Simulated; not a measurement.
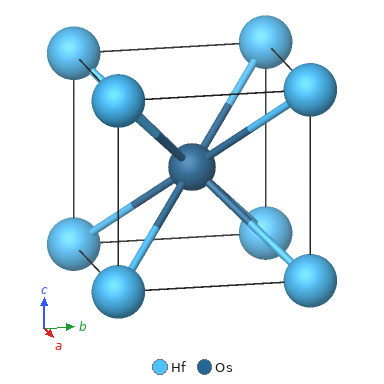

System: HfOs, space group Pm-3m (No. 221). The picture shows the cell.

Structure:
```yaml
crystal:
  lattice:
    - [3.23900, 0.00000, 0.00000]
    - [0.00000, 3.23900, 0.00000]
    - [0.00000, 0.00000, 3.23900]
  atoms:
    - { symbol: Hf, position: [0.00000, 0.00000, 0.00000] }
    - { symbol: Os, position: [0.50000, 0.50000, 0.50000] }
```

How it was computed, with an electronic-structure code: biaxial strain in the xy plane and strain along z of a crystal, fractional coordinates fixed, by plane-wave density functional theory with PAW datasets, free energies less that of the undisturbed cell, pressure positive in compression. Level: PBEsol, no spin polarisation.

wave cutoff 420 eV; k mesh 14×14×14; occupations Gaussian; smearing width 0.15 eV; k shift (0, 0, 0) (mesh steps); start as given.

Describe the result: the map of the energy change and pressure over strain zz and strain xx = yy. The grid: strain zz −0.03, −0.015, 0, 0.015, 0.03 ; strain xx = yy −0.03, −0.015, 0, 0.015, 0.03.

At the origin the energy is lower than all eight neighbouring grid points, so a minimum lies at or close to the given structure. The energy change is least, 0 meV/atom, at strain zz of 0 and strain xx = yy of 0 (and at symmetry-related or equal points), and largest, 120 meV/atom, at strain zz of 0.03 and strain xx = yy of 0.03. Near the origin the softest direction lies along strain zz, turned by about 19° so that strain xx = yy takes the opposite sign; the curvature across the valley is 3.6 times that along it. The pressure is least, −19.81 GPa, at strain zz of 0.03 and strain xx = yy of 0.03, and largest, 21.88 GPa, at strain zz of −0.03 and strain xx = yy of −0.03.

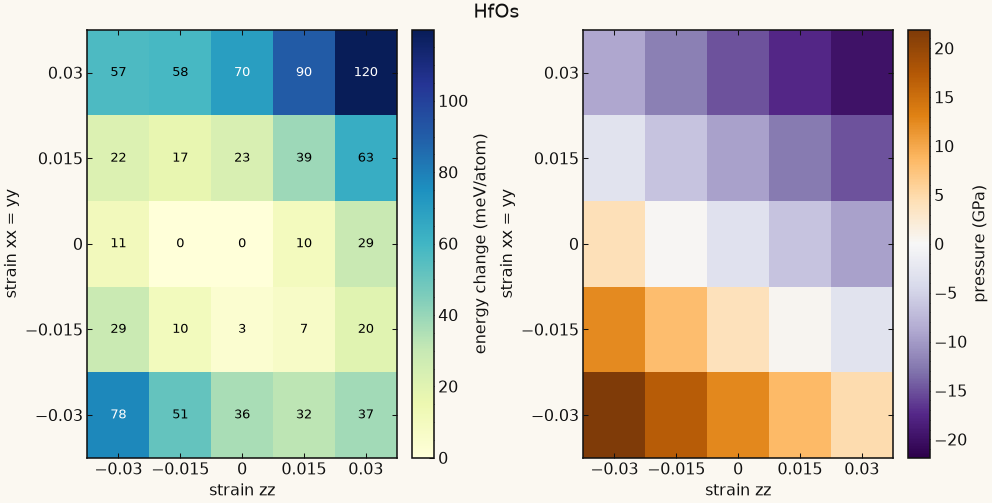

Caveats: reference crystal is not relaxed.

Run times: 25 of the runs behind this (PBEsol single point; inputs of 2 atoms) took 4.8 to 20 s of wall time each (median 14 s), on one thread of Arm Neoverse V1 or Arm Neoverse V2. Launch command: `dft run input.yaml --threads 1 --pin off --max-ram 2560MiB --backend cpu --events-out ev --progress --plain --runs-dir out`. The hosts were shared, and the program was a development build.
